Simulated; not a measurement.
**SnO2 (P4_2/mnm): S_O, q = +1**

How does the lattice of SnO2 (P4_2/mnm) respond to S_O at charge +1, and which states lie at the filling edge? The model is a cell of 72 host atoms with 1 O taken out and 1 S put in.

Calculated with an electronic-structure code; plane-wave PAW DFT, r2SCAN; relaxation and single points of a defect supercell at fixed charge in a uniform background.

## 1. The starting structure

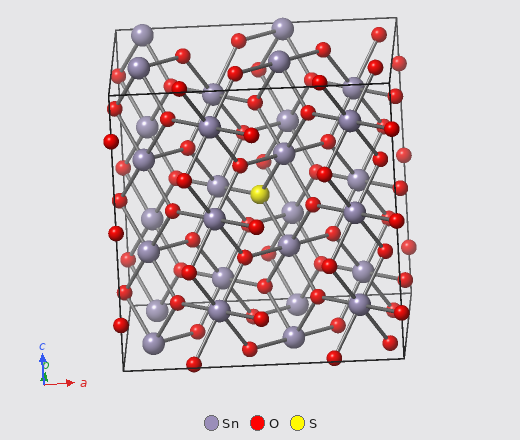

The cell as given, slightly off an axis (tin purple, oxygen red, sulfur yellow). Bonds to atoms that aren't drawn are left out. Some periodic images of atoms are drawn too.

The cell holds 72 atoms: 24 Sn, 47 O and 1 S. Its edges and angles: a = 9.516 Å, b = 9.516 Å, c = 9.602 Å, α = 90.0°, β = 90.0°, γ = 90.0°. It derives from SnO2 (space group P4_2/mnm). Nearest the centre at fractional (0.403, 0.597, 0.500): S28 at 0.00 Å, Sn25 at 2.06 Å, Sn62 at 2.07 Å, Sn68 at 2.07 Å, O45 at 2.61 Å, O65 at 2.92 Å, O71 at 2.92 Å, O30 at 2.92 Å. The cell carries charge +1.

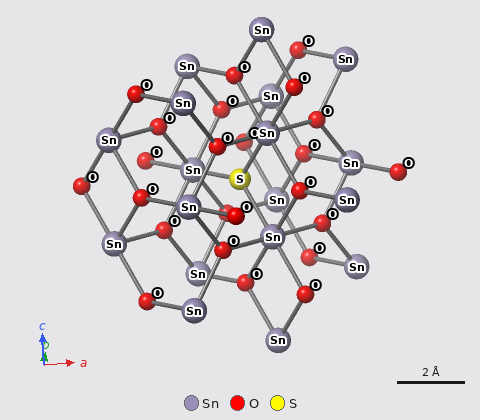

The atoms within 5 Å of the centre.

The host's dielectric constants go in as inputs: (4.60, 4.60, 4.91) for the electrons alone, (13.48, 13.48, 10.42) with the ions, from a response run on this crystal (DFPT, PBEsol) at that run's own cell.

The cell's shortest repeat is 9.5 Å.

Spin is on, and the cell's moment is fixed at 1 μB.

## 2. Relaxing the atoms, r2SCAN

Each atom starts 0.05 Å or so off its site in a random direction: a symmetric start keeps its symmetry, and would miss off-centre moves and Jahn–Teller distortions. Forces are taken at one point at (¼, ¼, ¼). The cell holds 1 electron fewer than the neutral one, with a uniform background that keeps it neutral on the whole. The electron count is odd, so at least one spin is unpaired; this run locks the moment at 1 μB.

qp1_M1.relax/input.yaml

```yaml
crystal:
  lattice:
    - [9.51550307, 0.0, 0.0]
    - [0.0, 9.51550307, 0.0]
    - [0.0, 0.0, 9.60204439]
  atoms:
    - { symbol: Sn, position: [0.25, 0.25, 0.16666667] }
    - { symbol: Sn, position: [0.0, 0.0, 0.0] }
    - { symbol: O, position: [0.09702862, 0.40297138, 0.16666667] }
    - { symbol: O, position: [0.40297138, 0.09702862, 0.16666667] }
    - { symbol: O, position: [0.15297138, 0.15297138, 0.0] }
    - { symbol: O, position: [0.34702862, 0.34702862, 0.0] }
    - { symbol: Sn, position: [0.25, 0.25, 0.5] }
    - { symbol: Sn, position: [0.0, 0.0, 0.33333333] }
    - { symbol: O, position: [0.09702862, 0.40297138, 0.5] }
    - { symbol: O, position: [0.40297138, 0.09702862, 0.5] }
    - { symbol: O, position: [0.15297138, 0.15297138, 0.33333333] }
    - { symbol: O, position: [0.34702862, 0.34702862, 0.33333333] }
    - { symbol: Sn, position: [0.25, 0.25, 0.83333333] }
    - { symbol: Sn, position: [0.0, 0.0, 0.66666667] }
    - { symbol: O, position: [0.09702862, 0.40297138, 0.83333333] }
    - { symbol: O, position: [0.40297138, 0.09702862, 0.83333333] }
    - { symbol: O, position: [0.15297138, 0.15297138, 0.66666667] }
    - { symbol: O, position: [0.34702862, 0.34702862, 0.66666667] }
    - { symbol: Sn, position: [0.25, 0.75, 0.16666667] }
    - { symbol: Sn, position: [0.0, 0.5, 0.0] }
    - { symbol: O, position: [0.09702862, 0.90297138, 0.16666667] }
    - { symbol: O, position: [0.40297138, 0.59702862, 0.16666667] }
    - { symbol: O, position: [0.15297138, 0.65297138, 0.0] }
    - { symbol: O, position: [0.34702862, 0.84702862, 0.0] }
    - { symbol: Sn, position: [0.25, 0.75, 0.5] }
    - { symbol: Sn, position: [0.0, 0.5, 0.33333333] }
    - { symbol: O, position: [0.09702862, 0.90297138, 0.5] }
    - { symbol: S, position: [0.40297138, 0.59702862, 0.5] }
    - { symbol: O, position: [0.15297138, 0.65297138, 0.33333333] }
    - { symbol: O, position: [0.34702862, 0.84702862, 0.33333333] }
    - { symbol: Sn, position: [0.25, 0.75, 0.83333333] }
    - { symbol: Sn, position: [0.0, 0.5, 0.66666667] }
    - { symbol: O, position: [0.09702862, 0.90297138, 0.83333333] }
    - { symbol: O, position: [0.40297138, 0.59702862, 0.83333333] }
    - { symbol: O, position: [0.15297138, 0.65297138, 0.66666667] }
    - { symbol: O, position: [0.34702862, 0.84702862, 0.66666667] }
    - { symbol: Sn, position: [0.75, 0.25, 0.16666667] }
    - { symbol: Sn, position: [0.5, 0.0, 0.0] }
    - { symbol: O, position: [0.59702862, 0.40297138, 0.16666667] }
    - { symbol: O, position: [0.90297138, 0.09702862, 0.16666667] }
    - { symbol: O, position: [0.65297138, 0.15297138, 0.0] }
    - { symbol: O, position: [0.84702862, 0.34702862, 0.0] }
    - { symbol: Sn, position: [0.75, 0.25, 0.5] }
    - { symbol: Sn, position: [0.5, 0.0, 0.33333333] }
    - { symbol: O, position: [0.59702862, 0.40297138, 0.5] }
    - { symbol: O, position: [0.90297138, 0.09702862, 0.5] }
    - { symbol: O, position: [0.65297138, 0.15297138, 0.33333333] }
    - { symbol: O, position: [0.84702862, 0.34702862, 0.33333333] }
    - { symbol: Sn, position: [0.75, 0.25, 0.83333333] }
    - { symbol: Sn, position: [0.5, 0.0, 0.66666667] }
    - { symbol: O, position: [0.59702862, 0.40297138, 0.83333333] }
    - { symbol: O, position: [0.90297138, 0.09702862, 0.83333333] }
    - { symbol: O, position: [0.65297138, 0.15297138, 0.66666667] }
    - { symbol: O, position: [0.84702862, 0.34702862, 0.66666667] }
    - { symbol: Sn, position: [0.75, 0.75, 0.16666667] }
    - { symbol: Sn, position: [0.5, 0.5, 0.0] }
    - { symbol: O, position: [0.59702862, 0.90297138, 0.16666667] }
    - { symbol: O, position: [0.90297138, 0.59702862, 0.16666667] }
    - { symbol: O, position: [0.65297138, 0.65297138, 0.0] }
    - { symbol: O, position: [0.84702862, 0.84702862, 0.0] }
    - { symbol: Sn, position: [0.75, 0.75, 0.5] }
    - { symbol: Sn, position: [0.5, 0.5, 0.33333333] }
    - { symbol: O, position: [0.59702862, 0.90297138, 0.5] }
    - { symbol: O, position: [0.90297138, 0.59702862, 0.5] }
    - { symbol: O, position: [0.65297138, 0.65297138, 0.33333333] }
    - { symbol: O, position: [0.84702862, 0.84702862, 0.33333333] }
    - { symbol: Sn, position: [0.75, 0.75, 0.83333333] }
    - { symbol: Sn, position: [0.5, 0.5, 0.66666667] }
    - { symbol: O, position: [0.59702862, 0.90297138, 0.83333333] }
    - { symbol: O, position: [0.90297138, 0.59702862, 0.83333333] }
    - { symbol: O, position: [0.65297138, 0.65297138, 0.66666667] }
    - { symbol: O, position: [0.84702862, 0.84702862, 0.66666667] }
  host:
    repeats: [2, 2, 3]
    atoms:
      - { symbol: Sn, position: [0.5, 0.5, 0.5] }
      - { symbol: Sn, position: [0.0, 0.0, 0.0] }
      - { symbol: O, position: [0.19405723, 0.80594277, 0.5] }
      - { symbol: O, position: [0.80594277, 0.19405723, 0.5] }
      - { symbol: O, position: [0.30594277, 0.30594277, 0.0] }
      - { symbol: O, position: [0.69405723, 0.69405723, 0.0] }
total_charge: 1
basis:
  ecutwfc: 500
  xc_grid: 2
hamiltonian:
  xc: r2scan
  pseudopotentials: { kind: paw, paw: { folder: soft_1 } }
kpoints:
  mp_grid: { grid: [1, 1, 1], shift: [0.25, 0.25, 0.25] }
magnetization:
  spin_polarized: true
  initial_magnetization: 1
  spin_locking: { lock_magnetization: hard }
scf:
  occupations: { method: fixed }
  max_iter: 80
output:
  forces: true
  charged_corrections:
    epsilon: [4.6, 4.6, 4.91]
    static_epsilon: [13.48, 13.48, 10.42]
    defect_position: [0.402971, 0.597029, 0.5]
relax:
  f_tol: 0.02
  max_steps: 80
  random_displacement: { amplitude: 0.05, seed: 6219 }
checkpoint:
  write: "../qp1_M1.relax.run"
  compress: false
  write_wavefunctions: true
  write_every: 100000
```

On the command line:

```bash
$ dft run input.yaml --threads 4 --pin off --max-ram 15073MiB --backend cpu --events-out ev --progress --plain --runs-dir out
```

Numbers of over 12 decimals in the logs are rounded to 6 here.

The program printed:

```text
[... repeated set-up lines and file paths are left out, and long positions are rounded to six places ...]
Warning: This run holds its total moment fixed (magnetization.spin_locking.lock_magnetization: hard) and mixes its density by anderson or broyden (scf.mixing.algorithm, typed or taken by auto). [...]
Engine: dft, aarch64-unknown-linux-gnu
Pseudopotentials: kind: paw
Pseudopotential: Sn, paw, valence charge 14, recommended cutoff 500 eV (meta_gga), soft_1/Sn.paw
Pseudopotential: O, paw, valence charge 6, recommended cutoff 500 eV (meta_gga), soft_1/O.paw
Pseudopotential: S, paw, valence charge 6, recommended cutoff 500 eV (meta_gga), soft_1/S.paw
Functional definition: r2SCAN
  parameter k0 = 0.174
  parameter k1 = 0.065
  parameter a1 = 4.9479
  exchange = r2scan_x(k0 = k0, k1 = k1, a1 = a1)
  correlation = r2scan_c
Crystal: 72 atoms, lattice volume = 869.415 Å³
Basis set: ecut = 500 eV, 22119 PW (Γ), exchange–correlation on 144×144×144 points (8 copies of the dense FFT grid, shifted against one another)
Bands: 384, of which v1, the nominal top of the filled ones, is band 312 counted from 1 (311 counted from 0)
Symmetry: 1 space group operations
k-points: 1
Non-local potential: Sn, projectors of the file, l = 0: 2, l = 1: 2, l = 2: 2, l = 3: 1
Non-local potential: O, projectors of the file, l = 0: 2, l = 1: 2, l = 2: 1
Non-local potential: S, projectors of the file, l = 0: 2, l = 1: 2, l = 2: 1
PAW form: soft (Blöchl's): semilocal exchange-correlation on the pseudo side does not see the compensation charge
PAW frozen core: Sn, regenerated for the run's functional (the file was generated under x = pbe(κ = 0.804, μ = 0.219515), c = pbe(β = 0.066725))
PAW frozen core: O, regenerated for the run's functional (the file was generated under x = pbe(κ = 0.804, μ = 0.219515), c = pbe(β = 0.066725))
PAW frozen core: S, regenerated for the run's functional (the file was generated under x = pbe(κ = 0.804, μ = 0.219515), c = pbe(β = 0.066725))
PAW one-centre angular grid: Sn, 590 points (default); XC on 160 Gauss nodes
PAW one-centre angular grid: O, 302 points (default); XC on 160 Gauss nodes
PAW one-centre angular grid: S, 302 points (default); XC on 160 Gauss nodes
Initial density: superposition of atomic densities (chi_scale 0.1, normalization cell, long waves kept (reshape's long-wave potential 0.21 eV rms))
Starting moments: Σ|m| = 1 μB on 72 of 72 sites
Initial wavefunctions: pseudopotential atomic-orbital guess
Functional: x = r2scan, c = r2scan; τ floored in thin density (d = 2e-4 eV/Å³)
SCF iter   1: F=—  HF=-172574.782083 eV  |F-HF|=—  |Δ(HF+E_count)|=         —  Δρ=4.24e-2 (↑4.24e-2 ↓4.18e-2)  dr2=5.00e1  dr2_τ=1.50e0  dr2_m=4.88e-2  M=1.000 μB ∫|m|=1.056 μB  β_m=1.20  ethr=3.10e-3  ⟨swp⟩=5.0  Hψ=2561  notcnv=0  defer=136
preconditioner: auto → Resta (q_TF=auto, 2.581 Å⁻¹)  ε∞=3.2  [insulator: Δε(μ)=0.212 eV  Ē_g=21.028 eV  n_scr=250 (ndim 8)  ℏωp=31.4 eV  f_vac=0.000  ε∞_Penn≈3.2]
spin=Collinear: Resta preconditioning applied to the charge; magnetization (m = ρ↑ − ρ↓) channel mixes plain (no charge-response kernel on spin).
SCF iter   2: F=—  HF=-172570.306297 eV  |F-HF|=—  |Δ(HF+E_count)|=    4.48e0  Δρ=2.74e-2 (↑2.74e-2 ↓2.73e-2)  dr2=1.90e1  dr2_τ=1.27e-1  dr2_m=1.38e-2  M=1.000 μB ∫|m|=1.181 μB  β_m=1.20  ethr=3.10e-3  ⟨swp⟩=3.0  Hψ=1453  notcnv=0  defer=139  κ⁻¹=1.0e0(r=1)
SCF iter   3: F=—  HF=-172570.276232 eV  |F-HF|=—  |Δ(HF+E_count)|=   3.01e-2  Δρ=1.38e-2 (↑1.37e-2 ↓1.38e-2)  dr2=3.48e0  dr2_τ=4.59e-2  dr2_m=9.16e-3  M=1.000 μB ∫|m|=1.197 μB  β_m=1.20  ethr=3.05e-3  ⟨swp⟩=3.0  Hψ=1262  notcnv=0  defer=139  κ⁻¹=9.7e-2(r=2)
SCF iter   4: F=—  HF=-172570.529095 eV  |F-HF|=—  |Δ(HF+E_count)|=   2.53e-1  Δρ=6.66e-3 (↑6.66e-3 ↓6.61e-3)  dr2=6.58e-1  dr2_τ=1.69e-2  dr2_m=1.93e-3  M=1.000 μB ∫|m|=1.192 μB  β_m=1.20  ethr=5.59e-4  ⟨swp⟩=3.0  Hψ=1260  notcnv=0  defer=140  κ⁻¹=1.8e-2(r=3)
SCF iter   5: F=—  HF=-172570.619506 eV  |F-HF|=—  |Δ(HF+E_count)|=   9.04e-2  Δρ=2.13e-3 (↑1.98e-3 ↓2.13e-3)  dr2=8.03e-2  dr2_τ=2.43e-3  dr2_m=2.19e-3  M=1.000 μB ∫|m|=1.190 μB  β_m=1.20  ethr=1.06e-4  ⟨swp⟩=3.0  Hψ=954  notcnv=0  defer=141  κ⁻¹=4.6e-3(r=4)
SCF iter   6: F=—  HF=-172570.642872 eV  |F-HF|=—  |Δ(HF+E_count)|=   2.34e-2  Δρ=1.03e-3 (↑1.02e-3 ↓1.03e-3)  dr2=2.06e-2  dr2_τ=5.31e-4  dr2_m=2.53e-4  M=1.000 μB ∫|m|=1.190 μB  β_m=1.20  ethr=1.29e-5  ⟨swp⟩=2.0  Hψ=661  notcnv=0  defer=141  κ⁻¹=1.2e-3(r=5)
SCF iter   7: F=—  HF=-172570.652452 eV  |F-HF|=—  |Δ(HF+E_count)|=   9.58e-3  Δρ=5.96e-4 (↑5.66e-4 ↓5.96e-4)  dr2=6.05e-3  dr2_τ=1.41e-4  dr2_m=9.70e-5  M=1.000 μB ∫|m|=1.188 μB  β_m=1.20  ethr=3.30e-6  ⟨swp⟩=2.0  Hψ=924  notcnv=0  defer=141  κ⁻¹=1.8e-4(r=6)
SCF iter   8: F=—  HF=-172570.656192 eV  |F-HF|=—  |Δ(HF+E_count)|=   3.74e-3  Δρ=3.20e-4 (↑3.04e-4 ↓3.20e-4)  dr2=1.58e-3  dr2_τ=4.35e-5  dr2_m=2.89e-5  M=1.000 μB ∫|m|=1.188 μB  β_m=1.20  ethr=9.72e-7  ⟨swp⟩=2.0  Hψ=1122  notcnv=0  defer=141  κ⁻¹=5.8e-5(r=7)
SCF iter   9: F=—  HF=-172570.656894 eV  |F-HF|=—  |Δ(HF+E_count)|=   7.02e-4  Δρ=1.56e-4 (↑1.56e-4 ↓1.49e-4)  dr2=4.35e-4  dr2_τ=9.79e-6  dr2_m=4.33e-6  M=1.000 μB ∫|m|=1.188 μB  β_m=1.20  ethr=2.53e-7  ⟨swp⟩=2.0  Hψ=1255  notcnv=0  defer=141  κ⁻¹=1.5e-5(r=8)
[...]
relax step   6: F+E_penalty+E_count = -172575.72078781 eV  Δ(F+E_penalty+E_count) = -8.882e-8 eV  max|allowed force component| = 1.449e-2 eV/Å  Δτ_max = 0.0000 Å  (3 SCF iters, accepted)
NSCF: frozen V_eff on 1 k-points
the band table was solved once a step of the walk had ended and its energy, with any forces and stress, was formed, with the checks that follow a solve (3332 applications of the Hamiltonian). They found nothing against the state; [...]
iter 1 solved again at ethr=4.45e-12 eV; its pass at ethr=3.10e-3 eV (dr2=2.77e-8 eV) is discarded
SCF iter   1: F=—  HF=-172575.720788 eV  |F-HF|=—  |Δ(HF+E_count)|=         —  Δρ=1.01e-6 (↑9.90e-7 ↓1.01e-6)  dr2=2.75e-8  dr2_τ=4.70e-10  dr2_m=3.44e-10  M=1.000 μB ∫|m|=1.166 μB  β_m=1.20  ethr=4.45e-12  ⟨swp⟩=1.0  Hψ=2134  notcnv=0
SCF iter   2: F=-172575.720788 eV  HF=-172575.720788 eV  |F-HF|=6.98e-9  |Δ(HF+E_count)|=   6.52e-9  Δρ=7.46e-7 (↑7.46e-7 ↓7.38e-7)  dr2=1.59e-8  dr2_τ=1.56e-10  dr2_m=1.51e-11  M=1.000 μB ∫|m|=1.166 μB  ethr=4.42e-12  ⟨swp⟩=2.5  Hψ=1400  notcnv=0
SCF 7 converged in 2 iterations: F = -172575.720788 eV  dr2 = 1.59e-8
NSCF: frozen V_eff on 1 k-points
the band table was solved once a step of the walk had ended and its energy, with any forces and stress, was formed, with the checks that follow a solve (2404 applications of the Hamiltonian). They found nothing against the state; [...]
SCF converged after 2 iterations
Stability not checked: this state was not tested for a lower state beside it, because the mixer in use, unlike msr1, does not test its closes by its own steps (another_mixer; see scf.mixing.algorithm and scf.lower_state_search)
Magnetization: 1.0000 μB (312.0000 up, 311.0000 down)
Absolute magnetization: 1.1672 μB (∫|ρ↑−ρ↓|, with the PAW one-centre terms)
Spin contamination: 0.0057 ħ² per cell (⟨S²⟩ above its minimum at these occupations)
Per-site moments (μB) at R_I (Å): [(0.000203857, 0.848242), (-5.874832436456121e-5, 0.842561), (0.000307297, 0.848958), [... 69 left out ...]
Free energy (F): -172575.720788 eV
Harris-Foulkes:  -172575.720788 eV  (|F-HF|=6.98e-9)
Internal energy: -172575.720788 eV  (E = F + TS)
E sigma→0 (E₀):  -172575.720788 eV
Fermi energy:    8.932615 (↑ 8.932615, ↓ 8.902644) eV
--- Per-component energies (eV) ---
  E_band       = -1834.793097
  E_kinetic    = 12193.665090
  E_local      = -38154.925479  (includes V_loc(G=0)·N_el)
  E_nonlocal   = 5958.287688
  E_hartree    = 17471.733474
  E_xc         = -6162.870895
  E_vxc        = -6889.667860  (∫ρ·V_xc dr)
  E_paw        = -113975.264762  (= ΣΔE_a)
  E_vpaw       = -10315.622436  (= ΣTr[D̂ρ^β])
  E_aug_tail   = 0.014770  (compensation charges beyond the density's cutoff)
  E_vtau       = 429.987675  (kinetic-family band-sum trace: ∫τ·v_τ [+ j·A + Jᵃ·Aᵃ] dr)
  E_ewald      = -49922.397383
  E_core_change = 16.036709  (= ΣΔE_core)
  E_smearing   = -0.000000  (= −TS)
  E_closure    = 0.000000  (closes the sum)
  E_deformation_potential = 17.811154  (in the stress; not in F)
  Σ components = -172575.720788   (vs F -172575.720788, Δ=0.00e0)
--- Forces (eV/Å), atoms counted from 1 ---
  atom   1  Sn     0.01344166    -0.00102019     0.00086366
  atom   2  Sn     0.00094969     0.00259988     0.00077167
  [... 22 atoms left out ...]
  atom  25  Sn     0.01092016    -0.00174415    -0.00289078
  [... 2 atoms left out ...]
  atom  28  S      0.00404672    -0.01370564     0.00197014
  atom  29  O     -0.01028696    -0.00246949    -0.00347552
  [... 5 atoms left out ...]
  atom  35  O     -0.00758427    -0.00285803     0.00428775
  atom  36  O     -0.00525011     0.00071691    -0.00071641
  [... 8 atoms left out ...]
  atom  45  O      0.00509702     0.00175982     0.00220588
  [... 16 atoms left out ...]
  atom  62  Sn    -0.00081473     0.00438620    -0.00079795
  [... 2 atoms left out ...]
  atom  65  O      0.00262815    -0.00002066     0.00354976
  [... 2 atoms left out ...]
  atom  68  Sn    -0.00556946     0.00802281    -0.00711147
  [... 2 atoms left out ...]
  atom  71  O      0.00741817     0.00295794     0.00067965
  [... 1 atom left out ...]
  max |Σ_I F_I| component: 4.22e-3 eV/Å
--- Charged-cell corrections in eV (Makov–Payne, q = +1.000 e, ε = [13.480, 13.480, 10.420]) ---
  F (periodic)     = -172575.720788  (uncorrected; the corrections below are reported, never added to it)
  E_corr1          = +0.171879  (monopole, q²α_M/2ε̄L, of the cell on which ε is isotropic)
  F Makov-Payne    = -172575.548908  (F + E_corr1; no measured alignment; for a localised charge, not one spread in a band: unchecked)
  no potential alignment in this run, which stands beside a crystal: run the host's input off dft write-host-input, and read the two finished runs by dft place-levels (neither reads a slab, a wire or a sheet, whose cell leaves a vacuum)
--- Band table (eV) ---
  k-point 0 ↑: bands = ["-12.9273", "-12.6902", "-12.6048", "-12.5279", [... 376 left out ...] "20.8671", "20.9338", "21.0044", "21.0252"]
  k-point 0 ↓: bands = ["-12.9261", "-12.6903", "-12.6029", "-12.5261", [... 376 left out ...] "20.9203", "20.9905", "21.0252", "21.0562"]
--- Relaxed structure (6 steps of the walk, 6 accepted, 0 SCFs on fresh bases) ---
  F+E_penalty+E_count = -172575.72078781 eV   max|allowed force component| = 1.449e-2 eV/Å
  atoms:
    - { symbol: Sn, position: [0.249286, 0.249173, 0.166102] }
    - { symbol: Sn, position: [0.004201, -0.004870, 0.000241] }
    [... 22 atoms left out ...]
    - { symbol: Sn, position: [0.221879, 0.777165, 0.500262] }
    [... 2 atoms left out ...]
    - { symbol: S, position: [0.397309, 0.605822, 0.500249] }
    - { symbol: O, position: [0.145279, 0.660217, 0.334364] }
    [... 5 atoms left out ...]
    - { symbol: O, position: [0.145497, 0.659958, 0.666086] }
    - { symbol: O, position: [0.338504, 0.854865, 0.666307] }
    [... 8 atoms left out ...]
    - { symbol: O, position: [0.601027, 0.397741, 0.500224] }
    [... 16 atoms left out ...]
    - { symbol: Sn, position: [0.516696, 0.482069, 0.320537] }
    [... 2 atoms left out ...]
    - { symbol: O, position: [0.656951, 0.647242, 0.333189] }
    [... 2 atoms left out ...]
    - { symbol: Sn, position: [0.517137, 0.482415, 0.679966] }
    [... 2 atoms left out ...]
    - { symbol: O, position: [0.657410, 0.647233, 0.667572] }
    [... 1 atom left out ...]
```

Elapsed: 6.1 min, on 4 threads of Arm Neoverse V2, shared host; peak memory 4.9 GiB.

[end of part 1 of 2]

[Logs are printed without paths, hosts, clocks, repeated set-up lines and the standing remarks that a program may print on its own settings, such as how far it seeks lower states.]

[Hosts, paths, dates, database ids (printed as entryN), source tags and the programs' standing remarks are cut or masked in the printed files.]

[A defect's name tells the site on which it was built; relaxed atoms can leave that site.]

[For some hosts the program warned that the k-mesh of the response run may be too coarse for force constants and the static dielectric constant; such warnings are not shown here.]
